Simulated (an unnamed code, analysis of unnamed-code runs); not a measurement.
# The substitutional impurity Se_Si in Si (Fd-3m) at charge +1, part 2 of 2

How does the lattice of Si (Fd-3m) respond to Se_Si at charge +1, and which states lie at the filling edge? The model is a cell of 64 host atoms with 1 Si taken out and 1 Se put in.

unnamed code; plane-wave PAW DFT, r2SCAN; relaxation and single points of a defect supercell at fixed charge in a uniform background.

So far: The structure; Relaxation, r2SCAN.

## Step 2: Relaxation, r2SCAN (continued)

Level of this step: plane-wave PAW DFT, r2SCAN; relaxation of all atoms of a defect supercell at fixed charge in a uniform background (unnamed code).

The steps of the relaxation:

```csv
step,energy less that of the first step (eV),largest force component (eV/Å)
1,0.0000,2.4323
2,-1.6798,0.6419
3,-1.8016,0.0458
4,-1.8042,0.0038
5,-1.8042,0.0038
```

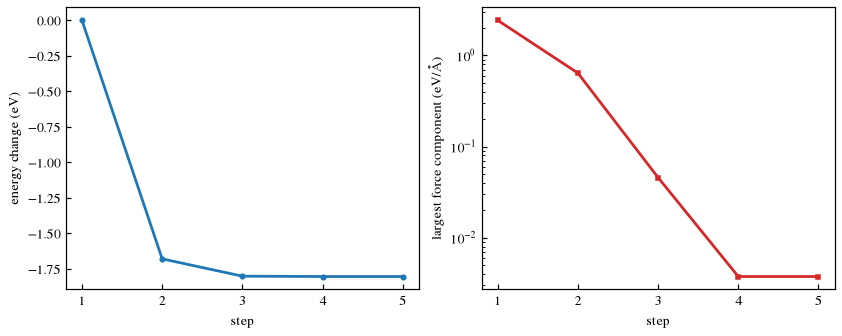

Energy and largest force along the relaxation.

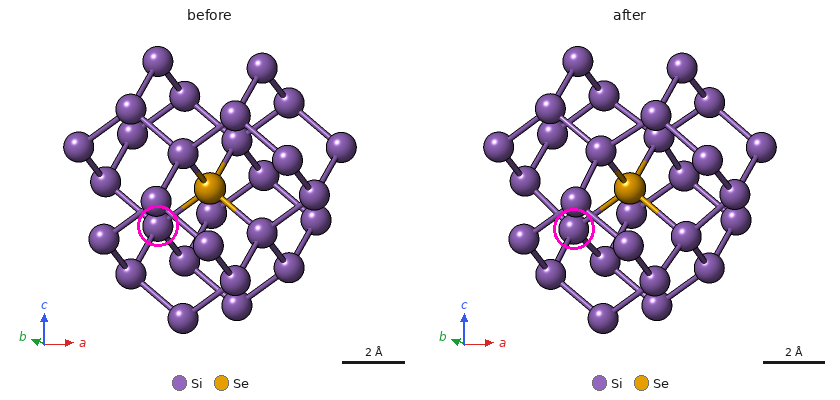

Before and after: the atoms that start within 5 Å of the centre. Si23, which moves most, is ringed if it is among them.

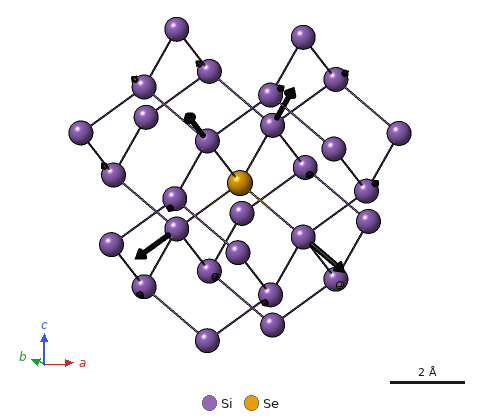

Displacements in the relaxation from the typed sites near the centre, exaggerated, the mean shift taken out; the longest in the cell stands for 0.19 Å.

The atoms that moved most (Å, from the sites as typed, ahead of the random displacement, the mean shift of all atoms taken out):

```csv
atom,dx,dy,dz,length
Si23,-0.109,0.109,-0.108,0.188
Si16,-0.108,-0.109,0.108,0.188
Si38,0.109,-0.108,-0.108,0.188
Si61,0.108,0.108,0.108,0.188
Si60,0.017,0.017,-0.020,0.031
Si12,-0.017,-0.017,-0.020,0.031
Si58,-0.020,0.017,0.017,0.031
Si19,-0.016,-0.020,-0.017,0.031
```

The largest force component ends at 0.0038 eV/Å, within the tolerance of 0.01 eV/Å. The energy fell by 1.80 eV, counted from the randomly displaced start.

Neighbours of Se57 at the end:

```csv
atom,distance (Å)
Si61,2.545
Si16,2.545
Si23,2.545
Si38,2.546
Si28,3.873
Si58,3.873
Si27,3.873
Si12,3.873
Si50,3.873
Si59,3.873
Si60,3.873
Si19,3.873
Si42,3.873
Si51,3.874
Si44,3.874
Si34,3.874
```

## Step 3: Single point on the relaxed structure

The relaxed structure is kept and the sampling changed to a 2×2×2 shifted mesh. This run also reports how far each state near the gap is spread, and the spin density at the nuclei.

The sampling is now a 2×2×2 shifted mesh.

qp1_M1.point/input.yaml reads:

```yaml
crystal:
  checkpoint: "../qp1_M1.relax_smeared.run"
  host: checkpoint
total_charge: 1
basis:
  ecutwfc: 500
  xc_grid: 2
hamiltonian:
  xc: r2scan
kpoints:
  mp_grid: { grid: [2, 2, 2], shift: [0.5, 0.5, 0.5] }
magnetization:
  spin_polarized: true
  initial_magnetization: 1
  spin_locking: { lock_magnetization: hard }
scf:
  occupations: { method: fermi_dirac, width: 0.01 }
  max_iter: 80
output:
  forces: true
  eigenvalues: true
  charged_corrections:
    epsilon: 13.23
    static_epsilon: 13.23
    defect_position: [0.5, 0.5, 0.5]
  eigenstates: { localisation: true }
  populations: true
  efg: {}
checkpoint:
  read: "../qp1_M1.relax_smeared.run"
  write: "../qp1_M1.point.run"
  compress: false
  write_wavefunctions: false
  write_every: 100000
```

Command:

```
dft run input.yaml --threads 4 --pin off --max-ram 8478MiB --backend cpu --events-out ev --progress --plain --runs-dir out
```

Numbers of over 12 decimals in the logs are rounded to 6 here.

The log of the run:

```text
[...]
crystal.checkpoint: the structure is that of <dir>, a `relax` run, at its step 5: its result, under r2scan at a charge of 1 e; 64 atoms read, 0 with a starting moment; crystal.structure_sha256 for this input is
[...]
Crystal: 64 atoms, lattice volume = 1290.932 Å³
Basis set: ecut = 500 eV, 32795 PW (Γ), exchange–correlation on 160×160×160 points (8 copies of the dense FFT grid, shifted against one another)
Bands: 198, of which v1, the nominal top of the filled ones, is band 134 counted from 1 (133 counted from 0)
Symmetry: 1 space group operations
[...]
k-points: 4 of 8 (time reversal used)
[...]
Stability of the state it starts from, as read at its close in the collinear treatment: not read, because the mixer in use, unlike msr1, does not test its closes by its own steps (another_mixer); its run was given moments
Starting moments: Σ|m| = 1 μB on 64 of 64 sites; this step starts from the density that it was given
[...]
SCF iter  11: F=-45744.693952 eV  HF=-45744.693952 eV  |F-HF|=5.40e-9  |Δ(HF+E_count)|=   1.67e-8  Δρ=3.81e-7 (↑3.58e-7 ↓3.81e-7)  dr2=8.41e-9  dr2_τ=1.71e-11  dr2_m=2.19e-10  M=1.000 μB ∫|m|=1.163 μB  ethr=1.10e-11  ⟨swp⟩=3.0  Hψ=3732  notcnv=0
SCF 1 converged in 11 iterations: F = -45744.693952 eV  dr2 = 8.41e-9
[...]
this state was not tested for a lower state beside it, because the mixer in use, unlike msr1, does not test its closes by its own steps (another_mixer; see scf.mixing.algorithm and scf.lower_state_search)
SCF converged after 11 iterations
Magnetization: 1.0000 μB (134.0000 up, 133.0000 down)
Absolute magnetization: 1.1626 μB (∫|ρ↑−ρ↓|, with the PAW one-centre terms)
[...]
Per-site moments (μB) at R_I (Å): [(0.00130063, 0.972619), (0.000168216, 0.969950), (0.000168394, 0.969968), [... 61 left out ...]
Free energy (F): -45744.693952 eV
[...]
Internal energy: -45744.693952 eV  (E = F + TS)
E sigma→0 (E₀):  -45744.693952 eV
Fermi energy:    6.783787 (↑ 6.969880, ↓ 6.350627) eV
[...]
--- Forces (eV/Å), atoms counted from 1 ---
  atom   1  Si     0.00101682     0.00070512     0.00051421
  atom   2  Si     0.02620830    -0.00785655    -0.00994491
  [... 13 atoms left out ...]
  atom  16  Si     0.09762693     0.09763573    -0.09694597
  [... 6 atoms left out ...]
  atom  23  Si     0.09905774    -0.09865133     0.09771912
  [... 3 atoms left out ...]
  atom  27  Si    -0.02128000     0.03054793     0.02277881
  [... 10 atoms left out ...]
  atom  38  Si    -0.09983065     0.09892296     0.09770775
  [... 3 atoms left out ...]
  atom  42  Si     0.02806520    -0.02281649     0.02046984
  [... 14 atoms left out ...]
  atom  57  Se     0.00137410    -0.00183646    -0.00203377
  atom  58  Si    -0.02611013     0.02185105     0.02236353
  atom  59  Si     0.02179209    -0.02627023     0.02277624
  atom  60  Si     0.02278177     0.02270019    -0.02469176
  atom  61  Si    -0.09689436    -0.09699563    -0.09663946
  [... 3 atoms left out ...]
  max |Σ_I F_I| component: 6.89e-3 eV/Å
--- PAW observables at the nuclei: V_zz in 10²¹ V/m², potentials from the cell's mean, atoms counted from 1 ---
  [... 30 lines on atoms farther from the defect left out ...]
  atom  16  Si V_zz =    +8.296639   η = 0.0001   by run symmetry: allowed
            electrostatic potential = -1357.253534 V   contact ρ = 12790.997824 e/Å³   contact ρ_s (e/Å³): all electrons +0.443402, valence +0.403008
  [... 12 lines on atoms farther from the defect left out ...]
  atom  23  Si V_zz =    +8.299200   η = 0.0002   by run symmetry: allowed
[...]
atom  27  Si V_zz =    +0.792009   η = 0.0368   by run symmetry: allowed
[...]
atom  38  Si V_zz =    +8.299704   η = 0.0005   by run symmetry: allowed
[...]
atom  42  Si V_zz =    +0.796657   η = 0.0308   by run symmetry: allowed
[...]
atom  57  Se V_zz =    +0.014662   η = 0.7323   by run symmetry: allowed
[...]
atom  58  Si V_zz =    +0.796415   η = 0.0296   by run symmetry: allowed
[...]
atom  59  Si V_zz =    +0.796029   η = 0.0271   by run symmetry: allowed
[...]
atom  60  Si V_zz =    +0.798146   η = 0.0239   by run symmetry: allowed
[...]
atom  61  Si V_zz =    +8.294860   η = 0.0003   by run symmetry: allowed
[...]
--- Charged-cell corrections in eV (Makov–Payne, q = +1.000 e, ε = 13.230) ---
[...]
E_corr1          = +0.141807  (monopole, q²α_M/2εL)
[...]
--- Band table (eV; the first three rows and the last of 8) ---
[...]
[... further k-points left out ...]
--- Löwdin populations: 64 sites ---
  site symbol       q [e]    m [muB]
     0     Si      3.9524     0.0042
     1     Si      3.9476     0.0013
  [... 13 atoms left out ...]
    15     Si      3.8543     0.1484
  [... 6 atoms left out ...]
    22     Si      3.8543     0.1486
  [... 3 atoms left out ...]
    26     Si      3.9506    -0.0031
  [... 10 atoms left out ...]
    37     Si      3.8544     0.1487
  [... 3 atoms left out ...]
    41     Si      3.9506    -0.0031
  [... 14 atoms left out ...]
    56     Se     15.9727     0.0331
    57     Si      3.9506    -0.0031
    58     Si      3.9506    -0.0031
    59     Si      3.9506    -0.0031
    60     Si      3.8543     0.1483
  [... 3 atoms left out ...]
  spilling = 0.009756 (of n_electrons = 267.000000)
```

It took 2.5 min on 4 threads of Intel Xeon 6975P-C (Granite Rapids), shared host; peak memory 6.8 GiB; 9.5 min of CPU time.

Under r2SCAN at a 2×2×2 shifted mesh the largest force component on this structure is 0.10 eV/Å.

From eigenstates.tsv, first k-point; energies on the run's zero. The participation number counts the atoms that a state is spread over, of 64; bands count from 0.

```csv
spin,band,energy (eV),occupation,participation,largest share on,share
down,127,4.964,1.00,57.2,Si7,0.03
down,128,5.287,1.00,50.0,Si1,0.05
down,129,5.287,1.00,50.0,Si1,0.05
down,130,5.342,1.00,54.1,Si9,0.03
down,131,5.803,1.00,62.0,Si62,0.02
down,132,5.803,1.00,62.0,Si17,0.02
down,133,6.891,0.00,26.5,Si23,0.09
down,134,7.293,0.00,63.1,Si38,0.02
down,135,7.293,0.00,63.1,Si23,0.02
down,136,7.495,0.00,52.6,Si61,0.06
down,137,7.668,0.00,57.2,Si38,0.05
up,128,5.277,1.00,49.9,Si1,0.05
up,129,5.277,1.00,49.8,Si1,0.05
up,130,5.335,1.00,54.2,Si9,0.03
up,131,5.793,1.00,62.1,Si62,0.02
up,132,5.793,1.00,62.1,Si17,0.02
up,133,6.676,1.00,21.3,Si38,0.10
up,134,7.270,0.00,61.8,Si38,0.03
up,135,7.270,0.00,61.8,Se57,0.03
up,136,7.414,0.00,45.9,Si61,0.08
up,137,7.608,0.00,50.2,Si38,0.06
up,138,7.609,0.00,50.2,Si16,0.06
```

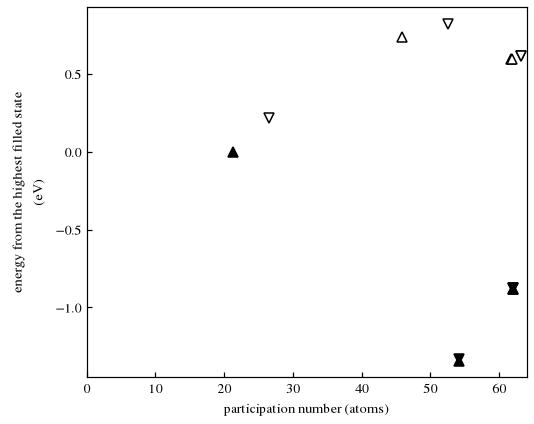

States next to the filling edge at the first k-point: energy against spread. Filled marks are occupied, open marks empty; triangles up and down are the spins.

Under r2SCAN at the first k-point of a 2×2×2 shifted mesh, the highest filled state is spin up, spread over 21 of 64 atoms, and the lowest empty one, 0.21 eV above it, is spin down, spread over 26 of 64 atoms.

Löwdin populations of the atoms near the centre, and their excess over far atoms of the same element, which can also hold differences between inequivalent host sites (the log counts sites from 0):

```csv
atom,distance from the centre (Å),electrons,excess
Se57,0.00,15.973,-
Si61,2.54,3.854,-0.094
Si16,2.54,3.854,-0.094
Si38,2.55,3.854,-0.094
Si23,2.55,3.854,-0.094
Si59,3.87,3.951,0.002
Si58,3.87,3.951,0.002
Si42,3.87,3.951,0.002
```

The largest moments in the atoms' spheres: Si38 0.05, Si23 0.05, Si16 0.05, Si61 0.05, Se57 0.02, Si9 0.01 μB.

Isotropic hyperfine couplings from the contact spin densities (Fermi contact term with core polarisation, no dipolar part), the largest:

```csv
atom,isotope,distance from the centre (Å),contact spin density (e/Å³),A (MHz)
Se57,77Se,0.00,12.4,1569.3
Si38,29Si,2.55,0.444,-58.5
Si23,29Si,2.55,0.444,-58.4
Si16,29Si,2.54,0.443,-58.4
Si61,29Si,2.54,0.443,-58.3
Si9,29Si,7.70,0.397,-52.3
Si17,29Si,7.70,0.397,-52.3
Si33,29Si,7.70,0.397,-52.2
Si22,29Si,5.94,0.0999,-13.2
Si39,29Si,5.94,0.0999,-13.2
```

From the caveats of place-levels on the r2SCAN run of this state at a 2×2×2 shifted mesh, each cut to its opening words:

- charge +1 (1 μB): how wide its charge is, is not read beside other atoms or cores, and a band state would take no correction
- charge +1 (1 μB): flagged: stability check not made

## Step 4: Summary of results

- charge: +1
- total moment: 1.00 μB, locked in the input
- energy gained in the first finished relaxation of this state as set up: 1.80 eV, from the randomly displaced start
- largest displacement from the ideal sites: 0.19 Å
- neighbours of Se57: Si 2.54, Si 2.55, Si 2.55, Si 2.55, Si 3.87, Si 3.87, Si 3.87, Si 3.87, Si 3.87, Si 3.87, Si 3.87, Si 3.87, Si 3.87, Si 3.87 Å
- move of Se57 off its site: 0.00 Å
- highest filled state at the first k-point: spin up, spread over 21 of 64 atoms
- lowest empty state at the first k-point: 0.21 eV above it, spin down, spread over 26 of 64 atoms

What this shows: At charge +1 the cell relaxes by 1.80 eV from its start (a figure that depends in part on that start) in its first finished relaxation; after the last one (r2SCAN) atoms stand up to 0.19 Å from the ideal sites; at the first k-point the highest filled state is spread over 21 of 64 atoms and the lowest empty one lies 0.21 eV above it. place-levels (r2SCAN) holds charge +1 at 1 μB, and puts (+1/0) at 0.57 eV above the valence top, with a gap of 0.77 eV. The energy fell by 1.804 eV from the randomly displaced start; against the sites as typed, Si23 ends farthest off, by 0.19 Å, once the mean shift is taken out. Against a neutral run at the same places, place-levels reads the difference in charge as wide (2.52 Å where it is widest against the cell, wide from 1.89 Å); the carrier so read can be that of either run. Under r2SCAN the spin or a carrier reads as spread out; as far as it is, those hyperfine couplings shrink as the cell grows and aren't those of a centre alone. Keep in mind: r2SCAN makes the gap too small and tends to spread out bound carriers.

[Logs are printed without paths, hosts, clocks, repeated set-up lines and the standing remarks that a program may print on its own settings, such as how far it seeks lower states.]

[Hosts, paths, dates, database ids (printed as entryN), source tags and the programs' standing remarks are cut or masked in the printed files.]

[A defect's name tells the site on which it was built; relaxed atoms can leave that site.]

[For some hosts the program warned that the k-mesh of the response run may be too coarse for force constants and the static dielectric constant; such warnings are not shown here.]
